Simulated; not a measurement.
# Si₃H₈O: a spread of methods and bases

Aim: run Si₃H₈O under a spread of inputs, and see what each costs and gives.

Computed with an electronic-structure code, Gaussian basis. Level: the settings change from run to run.

**1. The relaxed structure**

An earlier PBE0-D4 in a triple-zeta def2 set relaxation fixed the geometry.

SMILES `O[SiH]([SiH3])[SiH3]`, 12 atoms, charge 0, spin multiplicity 1.

Atoms are counted from 1 here; the program's logs count them from 0.

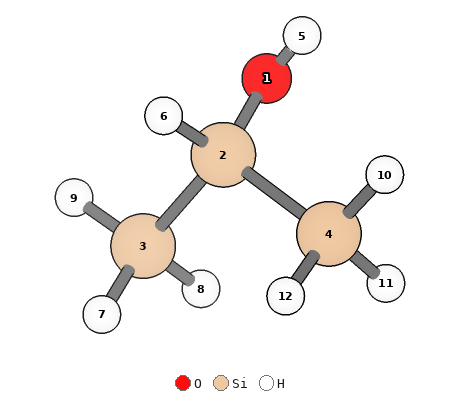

The geometry (oxygen red, silicon light orange, hydrogen white); atoms are numbered from 1 in the order of the file.

Geometry (Å):

```
O    -1.4880    1.4379   -0.4236
Si   -0.0199    0.7613   -0.0464
Si   -0.2667   -0.2849    2.0309
Si    0.6954   -0.7749   -1.6730
H    -1.5557    1.9067   -1.2568
H     1.0407    1.8112    0.0604
H     1.0437   -0.8810    2.4113
H    -1.2771   -1.3733    1.9498
H    -0.6781    0.6819    3.0836
H     0.7433   -0.1350   -3.0187
H    -0.2222   -1.9440   -1.7482
H     2.0616   -1.2610   -1.3350
```

**2. wB97/6-31G***

Options: unrestricted orbitals, density fitting with cc-pVTZ-jkfit.

in.yaml reads:

```yaml
crystal:
  periodic: [false, false, false]
  atoms:
    - {symbol: O, position_ang: [-1.487995, 1.437904, -0.423562]}
    - {symbol: Si, position_ang: [-0.019949, 0.761348, -0.046444]}
    - {symbol: Si, position_ang: [-0.266729, -0.284932, 2.030853]}
    - {symbol: Si, position_ang: [0.695367, -0.774935, -1.673024]}
    - {symbol: H, position_ang: [-1.555654, 1.906704, -1.256834]}
    - {symbol: H, position_ang: [1.040733, 1.811175, 0.060369]}
    - {symbol: H, position_ang: [1.043702, -0.881006, 2.411326]}
    - {symbol: H, position_ang: [-1.277129, -1.373286, 1.949785]}
    - {symbol: H, position_ang: [-0.678075, 0.681865, 3.083612]}
    - {symbol: H, position_ang: [0.743346, -0.135031, -3.018712]}
    - {symbol: H, position_ang: [-0.222224, -1.944017, -1.748168]}
    - {symbol: H, position_ang: [2.061607, -1.260991, -1.335001]}
basis:
  gaussian: {orbitals: "6-31G*", fitting: {mean_field: cc-pVTZ-jkfit}}
magnetization: {spin_polarized: true, initial_magnetization: 0}
hamiltonian: {xc: {name: wB97}}
```

The run is started by

```
dft run in.yaml --threads 4 --pin off --events-out ev --progress --plain --max-ram 10444MiB
```

The log of the run:

```text
Functional definition: wB97
  name "wB97"
  cite "Chai & Head-Gordon, J. Chem. Phys. 128, 084106 (2008) doi:10.1063/1.2834918"
  cite "Becke, J. Chem. Phys. 107, 8554 (1997) doi:10.1063/1.475007"
  parameter omega = 0.4/bohr
  parameter cx1 = 1.13116
  parameter cx2 = -2.74915
  parameter cx3 = 12.0900
  parameter cx4 = -5.71642
  parameter css1 = -2.55352
  parameter css2 = 11.8926
  parameter css3 = -26.9452
  parameter css4 = 17.0927
  parameter cos1 = 3.99051
  parameter cos2 = -17.0066
  parameter cos3 = 1.07292
  parameter cos4 = 8.88211
  # The coefficients of nought are those of the uniform gas.
  exchange = spin_sum(e_x_unif_sr(omega)*poly(b97_u_x, 1, cx1, cx2, cx3, cx4)) + exact_x_lr(omega)
  correlation = spin_sum(e_c_pw_same_spin*poly(b97_u_same, 1, css1, css2, css3, css4))
      + integral(e_c_pw_opposite_spin*poly(b97_u_opposite, 1, cos1, cos2, cos3, cos4))
682 factors; integrals over basis functions are off by at most 1.3e-1 eV
682 factors; integrals over basis functions are off by at most 1.4e-6 eV
mean field evaluation 1: about -25804.8453 eV, gradient 2.9e1 eV
mean field evaluation 2: about -25804.7705 eV, gradient 3.2e1 eV
mean field evaluation 4: about -25808.0930 eV, gradient 3.0e-1 eV
mean field evaluation 8: about -25808.0964 eV, gradient 1.4e-2 eV
mean field -25808.09638774 eV, -948.4300488934 hartree, gradient 6.6e-5 eV, S^2 0.000000; 0 other end points of the search recorded, 0 dependent functions left out
reference -25808.09637609 eV, -948.4300484652 hartree; 29, 29 occupied and 59, 59 virtual orbitals, 682 factors
Total energy: -25808.09637609 eV, -948.4300484652 hartree
```

Run time: 3.9 s. Hardware: 4 threads of Arm Neoverse V2, shared host; peak memory 0.59 GiB.

⟨S²⟩ 0.000.

**3. SVWN5/cc-pVTZ**

Options: high accuracy.

in.yaml, as its differences from that of step 2:

```diff
@@ -16,4 +16,5 @@
 basis:
-  gaussian: {orbitals: "6-31G*", fitting: {mean_field: cc-pVTZ-jkfit}}
-magnetization: {spin_polarized: true, initial_magnetization: 0}
-hamiltonian: {xc: {name: wB97}}
+  gaussian: {orbitals: cc-pVTZ}
+hamiltonian: {xc: {name: SVWN5}}
+accuracy: high
+output: {forces: true}
```

Launched as before.

The log of the run:

```text
Functional definition: SVWN5
  name "SVWN5"
  cite "Dirac, Proc. Camb. Phil. Soc. 26, 376 (1930) doi:10.1017/S0305004100016108"
  cite "Slater, Phys. Rev. 81, 385 (1951) doi:10.1103/PhysRev.81.385"
  cite "Vosko, Wilk & Nusair, Can. J. Phys. 58, 1200 (1980) doi:10.1139/p80-159"
  exchange = slater_x
  correlation = vwn5_c
4345 factors; integrals over basis functions are off by at most 2.1e-8 eV
mean field evaluation 1: about -25695.1087 eV, gradient 6.2e1 eV
mean field evaluation 2: about -25661.1529 eV, gradient 1.4e2 eV
mean field evaluation 4: about -25701.7899 eV, gradient 7.4e0 eV
mean field evaluation 8: about -25701.9639 eV, gradient 4.5e-1 eV
mean field evaluation 16: about -25701.9645 eV, gradient 8.3e-5 eV
mean field -25701.96448714 eV, -944.5297734850 hartree, gradient 6.0e-8 eV, S^2 0.000000; 0 other end points of the search recorded, 0 dependent functions left out
the calculation of the forces begins
reference -25701.96449194 eV, -944.5297736617 hartree; 29, 29 occupied and 215, 215 virtual orbitals, 4345 factors
Total energy: -25701.96449194 eV, -944.5297736617 hartree
Atom 0 at    -1.487995     1.437904    -0.423562 Å, force    -0.077091    -0.256426     0.512681 eV/Å
Atom 1 at    -0.019949     0.761348    -0.046444 Å, force     0.006085    -0.317154     0.025827 eV/Å
Atom 2 at    -0.266729    -0.284932     2.030853 Å, force     0.015658     0.150621    -0.306394 eV/Å
Atom 3 at     0.695367    -0.774935    -1.673024 Å, force    -0.110673     0.209534     0.244626 eV/Å
Atom 4 at    -1.555654     1.906704    -1.256834 Å, force    -0.048388     0.289914    -0.524650 eV/Å
Atom 5 at     1.040733     1.811175     0.060369 Å, force     0.158643     0.130247     0.025455 eV/Å
Atom 6 at     1.043702    -0.881006     2.411326 Å, force     0.161884    -0.067409     0.037221 eV/Å
Atom 7 at    -1.277129    -1.373286     1.949785 Å, force    -0.124277    -0.136249    -0.012397 eV/Å
Atom 8 at    -0.678075     0.681865     3.083612 Å, force    -0.050054     0.123671     0.133434 eV/Å
Atom 9 at     0.743346    -0.135031    -3.018712 Å, force     0.009082     0.079270    -0.162284 eV/Å
Atom 10 at    -0.222224    -1.944017    -1.748168 Å, force    -0.112880    -0.145996    -0.010695 eV/Å
Atom 11 at     2.061607    -1.260991    -1.335001 Å, force     0.172011    -0.060023     0.037174 eV/Å
Dipole moment:     0.023628     0.137277    -0.198968 e Å
```

Wall time 15 s (4 threads of Arm Neoverse V2, shared host); peak memory 1.5 GiB.

Largest force 0.601 eV/Å, dipole 1.17 D.

**4. SPW92/6-31G***

in.yaml, as its differences from that of step 3:

```diff
@@ -16,5 +16,4 @@
 basis:
-  gaussian: {orbitals: cc-pVTZ}
-hamiltonian: {xc: {name: SVWN5}}
-accuracy: high
+  gaussian: {orbitals: "6-31G*"}
+hamiltonian: {xc: {name: SPW92}}
 output: {forces: true}
```

The command is unchanged.

The log of the run:

```text
Functional definition: SPW92
  name "SPW92"
  cite "Dirac, Proc. Camb. Phil. Soc. 26, 376 (1930) doi:10.1017/S0305004100016108"
  cite "Slater, Phys. Rev. 81, 385 (1951) doi:10.1103/PhysRev.81.385"
  cite "Perdew & Wang, Phys. Rev. B 45, 13244 (1992) doi:10.1103/PhysRevB.45.13244"
  exchange = slater_x
  correlation = pw_c
1113 factors; their error is unknown
mean field evaluation 1: about -25692.2331 eV, gradient 5.4e1 eV
mean field evaluation 2: about -25664.6715 eV, gradient 1.3e2 eV
mean field evaluation 4: about -25697.7247 eV, gradient 5.4e0 eV
mean field evaluation 8: about -25697.8268 eV, gradient 9.4e-2 eV
mean field evaluation 16: about -25697.7213 eV, gradient 1.7e-5 eV
mean field -25697.72126833 eV, -944.3738380702 hartree, gradient 1.7e-5 eV, S^2 0.000000; 0 other end points of the search recorded, 0 dependent functions left out
the calculation of the forces begins
reference -25697.72131135 eV, -944.3738396511 hartree; 29, 29 occupied and 59, 59 virtual orbitals, 1113 factors
Total energy: -25697.72131135 eV, -944.3738396511 hartree
Atom 0 at    -1.487995     1.437904    -0.423562 Å, force    -0.310160    -0.316760     0.775304 eV/Å
Atom 1 at    -0.019949     0.761348    -0.046444 Å, force     0.091504    -0.451109     0.015030 eV/Å
Atom 2 at    -0.266729    -0.284932     2.030853 Å, force     0.022306     0.221988    -0.420975 eV/Å
Atom 3 at     0.695367    -0.774935    -1.673024 Å, force    -0.132743     0.298556     0.352698 eV/Å
Atom 4 at    -1.555654     1.906704    -1.256834 Å, force    -0.031942     0.436118    -0.794964 eV/Å
Atom 5 at     1.040733     1.811175     0.060369 Å, force     0.251241     0.180700     0.043922 eV/Å
Atom 6 at     1.043702    -0.881006     2.411326 Å, force     0.222560    -0.105397     0.076556 eV/Å
Atom 7 at    -1.277129    -1.373286     1.949785 Å, force    -0.168968    -0.195323     0.002916 eV/Å
Atom 8 at    -0.678075     0.681865     3.083612 Å, force    -0.066079     0.158080     0.197354 eV/Å
Atom 9 at     0.743346    -0.135031    -3.018712 Å, force     0.019494     0.088803    -0.242642 eV/Å
Atom 10 at    -0.222224    -1.944017    -1.748168 Å, force    -0.145051    -0.212895    -0.034972 eV/Å
Atom 11 at     2.061607    -1.260991    -1.335001 Å, force     0.247839    -0.102762     0.029773 eV/Å
Dipole moment:     0.043483     0.156886    -0.219415 e Å
```

Run time: 0.6 s. Hardware: 4 threads of Arm Neoverse V2, shared host; peak memory 0.59 GiB.

Largest force 0.907 eV/Å, dipole 1.31 D.

**5. r2SCAN50/def2-TZVP**

This run has a grid of angular degree 47.

in.yaml, as its differences from that of step 4:

```diff
@@ -16,4 +16,3 @@
 basis:
-  gaussian: {orbitals: "6-31G*"}
-hamiltonian: {xc: {name: SPW92}}
-output: {forces: true}
+  gaussian: {orbitals: def2-TZVP, final_grid: {core_spheres: 20, valence_spheres: 16, degree: 47}}
+hamiltonian: {xc: {name: r2SCAN50}}
```

The command is unchanged.

The log of the run:

```text
Functional definition: r2SCAN50
  name "r2SCAN50"
  cite "Bursch, Neugebauer, Ehlert & Grimme, J. Chem. Phys. 156, 134105 (2022) doi:10.1063/5.0086040"
  cite "Furness, Kaplan, Ning, Perdew & Sun, J. Phys. Chem. Lett. 11, 8208 (2020) doi:10.1021/acs.jpclett.0c02405"
  cite "Furness, Kaplan, Ning, Perdew & Sun, J. Phys. Chem. Lett. 11, 9248 (2020) doi:10.1021/acs.jpclett.0c03077"
  parent r2scan
  parameter a = 0.5
  parameter k0 = 0.174
  parameter k1 = 0.065
  parameter a1 = 4.9479
  exchange = (1 - a)*r2scan_x(k0 = k0, k1 = k1, a1 = a1) + a*exact_x
  correlation = r2scan_c
1363 factors; their error is unknown
mean field evaluation 1: about -25805.0459 eV, gradient 4.3e1 eV
mean field evaluation 2: about -25803.9129 eV, gradient 5.1e1 eV
mean field evaluation 4: about -25808.1697 eV, gradient 7.7e-1 eV
mean field evaluation 8: about -25808.3970 eV, gradient 3.0e-1 eV
mean field evaluation 16: about -25808.3971 eV, gradient 2.5e-5 eV
mean field -25808.39706297 eV, -948.4410985043 hartree, gradient 2.5e-5 eV, S^2 0.000000; 0 other end points of the search recorded, 0 dependent functions left out
reference -25808.39707261 eV, -948.4410988587 hartree; 29, 29 occupied and 161, 161 virtual orbitals, 1363 factors
Total energy: -25808.39707261 eV, -948.4410988587 hartree
```

Wall time 4.8 s (4 threads of Arm Neoverse V2, shared host); peak memory 0.59 GiB.

**6. MP2/ANO-RCC-VTZP**

Set apart from the defaults: multiplicity 3, correlated electrons set to outside_noble_gas.

in.yaml, as its differences from that of step 5:

```diff
@@ -16,3 +16,5 @@
 basis:
-  gaussian: {orbitals: def2-TZVP, final_grid: {core_spheres: 20, valence_spheres: 16, degree: 47}}
-hamiltonian: {xc: {name: r2SCAN50}}
+  gaussian: {orbitals: ANO-RCC-VTZP}
+magnetization: {spin_polarized: true, initial_magnetization: 2}
+hamiltonian: {xc: {name: HF}}
+correlation: {method: mp2, electrons: outside_noble_gas}
```

Launched as before.

The log of the run:

```text
Functional definition: HF
  name "HF"
  cite "Fock, Z. Phys. 61, 126 (1930) doi:10.1007/BF01340294"
  parent pbe
  exchange = exact_x
  correlation = 0
1408 factors; integrals over basis functions are off by at most 7.8e-4 eV
mean field evaluation 1: about -25794.0300 eV, gradient 2.9e1 eV
mean field evaluation 2: about -25794.1596 eV, gradient 2.9e1 eV
mean field evaluation 4: about -25798.7096 eV, gradient 3.6e0 eV
mean field evaluation 8: about -25799.0411 eV, gradient 5.5e-1 eV
mean field evaluation 16: about -25799.1168 eV, gradient 3.0e-2 eV
mean field evaluation 32: about -25797.9633 eV, gradient 5.4e0 eV
mean field evaluation 64: about -25799.0762 eV, gradient 8.2e-1 eV
mean field evaluation 96: about -25799.1169 eV, gradient 2.0e-3 eV
mean field -25799.11692536 eV, -948.1000597376 hartree, gradient 7.4e-6 eV, S^2 2.025661; 8 other end points of the search recorded, 0 dependent functions left out
16 core orbitals not correlated: weight in the atoms' cores, before any rotation towards them, 1.000 or more for the frozen orbitals, at most 0.000 for the correlated occupied ones
reference -25799.11692536 eV, -948.1000597376 hartree; 14, 12 occupied and 214, 216 virtual orbitals, 1408 factors
second order -16.95676907 eV of doubles, -0.00000000 eV of singles
Total energy: -25816.07369443 eV, -948.7232095071 hartree
Relativity: scalar
```

Run time: 25 s. Hardware: 4 threads of Arm Neoverse V2, shared host; peak memory 0.92 GiB.

⟨S²⟩ 2.026.

**7. wB97X/STO-3G**

Set apart from the defaults: unrestricted orbitals, the search for lower states set to light.

in.yaml, as its differences from that of step 6:

```diff
@@ -16,5 +16,6 @@
 basis:
-  gaussian: {orbitals: ANO-RCC-VTZP}
-magnetization: {spin_polarized: true, initial_magnetization: 2}
-hamiltonian: {xc: {name: HF}}
-correlation: {method: mp2, electrons: outside_noble_gas}
+  gaussian: {orbitals: STO-3G}
+magnetization: {spin_polarized: true, initial_magnetization: 0}
+hamiltonian: {xc: {name: wB97X}}
+scf: {lower_state_search: light}
+output: {forces: true}
```

The command is unchanged.

The log of the run:

```text
Functional definition: wB97X
  name "wB97X"
  cite "Chai & Head-Gordon, J. Chem. Phys. 128, 084106 (2008) doi:10.1063/1.2834918"
  cite "Becke, J. Chem. Phys. 107, 8554 (1997) doi:10.1063/1.475007"
  parameter omega = 0.3/bohr
  parameter cx = 0.157706
  parameter cx1 = 0.726479
  parameter cx2 = 1.04760
  parameter cx3 = -5.70635
  parameter cx4 = 13.2794
  parameter css1 = -4.33879
  parameter css2 = 18.2308
  parameter css3 = -31.7430
  parameter css4 = 17.2901
  parameter cos1 = 2.37031
  parameter cos2 = -11.3995
  parameter cos3 = 6.58405
  parameter cos4 = -3.78132
  # The coefficients of nought are those of the uniform gas.
  exchange = spin_sum(e_x_unif_sr(omega)*poly(b97_u_x, 1 - cx, cx1, cx2, cx3, cx4)) + cx*exact_x_sr(omega)
      + exact_x_lr(omega)
  correlation = spin_sum(e_c_pw_same_spin*poly(b97_u_same, 1, css1, css2, css3, css4))
      + integral(e_c_pw_opposite_spin*poly(b97_u_opposite, 1, cos1, cos2, cos3, cos4))
458 factors; integrals over basis functions are off by at most 3.7e-5 eV
225 factors; integrals over basis functions are off by at most 3.4e-6 eV
mean field evaluation 1: about -25504.7195 eV, gradient 1.7e1 eV
mean field evaluation 2: about -25506.3857 eV, gradient 9.7e0 eV
mean field evaluation 4: about -25506.9381 eV, gradient 2.5e-1 eV
mean field evaluation 8: about -25506.8939 eV, gradient 1.3e-3 eV
mean field -25506.89385282 eV, -937.3610598975 hartree, gradient 2.5e-5 eV, S^2 0.000000; 0 other end points of the search recorded, 0 dependent functions left out
the calculation of the forces begins
reference -25506.89382747 eV, -937.3610589659 hartree; 29, 29 occupied and 11, 11 virtual orbitals, 458 factors
Total energy: -25506.89382747 eV, -937.3610589659 hartree
Atom 0 at    -1.487995     1.437904    -0.423562 Å, force    -1.812320    -0.886215     2.893012 eV/Å
Atom 1 at    -0.019949     0.761348    -0.046444 Å, force     2.205661    -1.336595     0.144670 eV/Å
Atom 2 at    -0.266729    -0.284932     2.030853 Å, force     0.074869     0.247881    -0.468099 eV/Å
Atom 3 at     0.695367    -0.774935    -1.673024 Å, force    -0.044288     0.338554     0.274706 eV/Å
Atom 4 at    -1.555654     1.906704    -1.256834 Å, force     0.584499     1.246299    -2.629153 eV/Å
Atom 5 at     1.040733     1.811175     0.060369 Å, force    -0.730677    -0.698234    -0.073056 eV/Å
Atom 6 at     1.043702    -0.881006     2.411326 Å, force    -1.075358     0.444536    -0.228733 eV/Å
Atom 7 at    -1.277129    -1.373286     1.949785 Å, force     0.797860     0.826742     0.132500 eV/Å
Atom 8 at    -0.678075     0.681865     3.083612 Å, force     0.323580    -0.794623    -0.771732 eV/Å
Atom 9 at     0.743346    -0.135031    -3.018712 Å, force    -0.011130    -0.576965     1.050395 eV/Å
Atom 10 at    -0.222224    -1.944017    -1.748168 Å, force     0.764890     0.873334     0.018094 eV/Å
Atom 11 at     2.061607    -1.260991    -1.335001 Å, force    -1.077587     0.315285    -0.342606 eV/Å
Dipole moment:     0.092375     0.102231    -0.155494 e Å
```

Wall time 2.4 s (4 threads of Arm Neoverse V2, shared host); peak memory 0.59 GiB.

Largest force 3.527 eV/Å, dipole 1.00 D, ⟨S²⟩ 0.000.

**8. rPW86-PBE/aug-pcseg-2**

This run has multiplicity 3, coordinates scaled by 0.92, D3(BJ) with three-body dispersion, relativity set to scalar, high accuracy.

in.yaml reads:

```yaml
crystal:
  periodic: [false, false, false]
  atoms:
    - {symbol: O, position_ang: [-1.368956, 1.322872, -0.389677]}
    - {symbol: Si, position_ang: [-0.018353, 0.700440, -0.042728]}
    - {symbol: Si, position_ang: [-0.245391, -0.262137, 1.868385]}
    - {symbol: Si, position_ang: [0.639738, -0.712940, -1.539182]}
    - {symbol: H, position_ang: [-1.431202, 1.754168, -1.156287]}
    - {symbol: H, position_ang: [0.957474, 1.666281, 0.055540]}
    - {symbol: H, position_ang: [0.960206, -0.810526, 2.218420]}
    - {symbol: H, position_ang: [-1.174958, -1.263423, 1.793802]}
    - {symbol: H, position_ang: [-0.623829, 0.627316, 2.836923]}
    - {symbol: H, position_ang: [0.683878, -0.124228, -2.777215]}
    - {symbol: H, position_ang: [-0.204446, -1.788495, -1.608314]}
    - {symbol: H, position_ang: [1.896678, -1.160112, -1.228201]}
basis:
  gaussian: {orbitals: aug-pcseg-2}
magnetization: {spin_polarized: true, initial_magnetization: 2}
hamiltonian: {xc: {name: rPW86-PBE}, dispersion: d3bjatm, pseudopotentials: {relativity: scalar}}
accuracy: high
output: {forces: true}
```

The command is unchanged.

The log of the run:

```text
Functional definition: rPW86-PBE
  name "rPW86-PBE"
  cite "Murray, Lee & Langreth, J. Chem. Theory Comput. 5, 2754 (2009) doi:10.1021/ct900365q"
  cite "Perdew, Burke & Ernzerhof, Phys. Rev. Lett. 77, 3865 (1996) doi:10.1103/PhysRevLett.77.3865"
  parent pbe
  exchange = rpw86_x
  correlation = pbe_c
5771 factors; integrals over basis functions are off by at most 4.0e-9 eV
mean field evaluation 1: about -25871.9962 eV, gradient 5.1e1 eV
mean field evaluation 2: about -25823.8828 eV, gradient 1.1e2 eV
mean field evaluation 4: about -25879.7782 eV, gradient 1.7e1 eV
mean field evaluation 8: about -25881.6035 eV, gradient 3.0e-1 eV
mean field evaluation 16: about -25881.6022 eV, gradient 1.3e-3 eV
mean field evaluation 32: about -25879.9336 eV, gradient 4.9e0 eV
mean field -25881.60219022 eV, -951.1313373105 hartree, gradient 7.0e-8 eV, S^2 2.004479; 6 other end points of the search recorded, 0 dependent functions left out
the calculation of the forces begins
reference -25881.60221716 eV, -951.1313383007 hartree; 30, 28 occupied and 350, 352 virtual orbitals, 5771 factors
Total energy: -25881.91342774 eV, -951.1427750786 hartree
Relativity: scalar
Atom 0 at    -1.368956     1.322872    -0.389677 Å, force    -4.615053    -1.048743     3.661142 eV/Å
Atom 1 at    -0.018353     0.700440    -0.042728 Å, force     2.479791    -0.153511     1.146003 eV/Å
Atom 2 at    -0.245391    -0.262137     1.868385 Å, force    -0.054435    -0.750217     0.012634 eV/Å
Atom 3 at     0.639738    -0.712940    -1.539182 Å, force    -0.040060    -0.627006    -0.181929 eV/Å
Atom 4 at    -1.431202     1.754168    -1.156287 Å, force    -0.862202     3.539568    -5.380951 eV/Å
Atom 5 at     0.957474     1.666281     0.055540 Å, force     2.135007     1.706813    -0.090154 eV/Å
Atom 6 at     0.960206    -0.810526     2.218420 Å, force     2.461226    -1.041314     0.856227 eV/Å
Atom 7 at    -1.174958    -1.263423     1.793802 Å, force    -1.873588    -2.047583    -0.199567 eV/Å
Atom 8 at    -0.623829     0.627316     2.836923 Å, force    -0.760831     2.017785     2.042198 eV/Å
Atom 9 at     0.683878    -0.124228    -2.777215 Å, force     0.213218     1.276671    -2.569101 eV/Å
Atom 10 at    -0.204446    -1.788495    -1.608314 Å, force    -1.809624    -2.046326     0.068652 eV/Å
Atom 11 at     1.896678    -1.160112    -1.228201 Å, force     2.726551    -0.826137     0.634846 eV/Å
Dipole moment:     0.143025    -0.110171    -0.075975 e Å
```

It took 2.2 min on 4 threads of Arm Neoverse V2, shared host; peak memory 5.8 GiB.

Largest force 6.498 eV/Å, dipole 0.94 D, ⟨S²⟩ 2.004.

(Continued in part 2 of 2.)
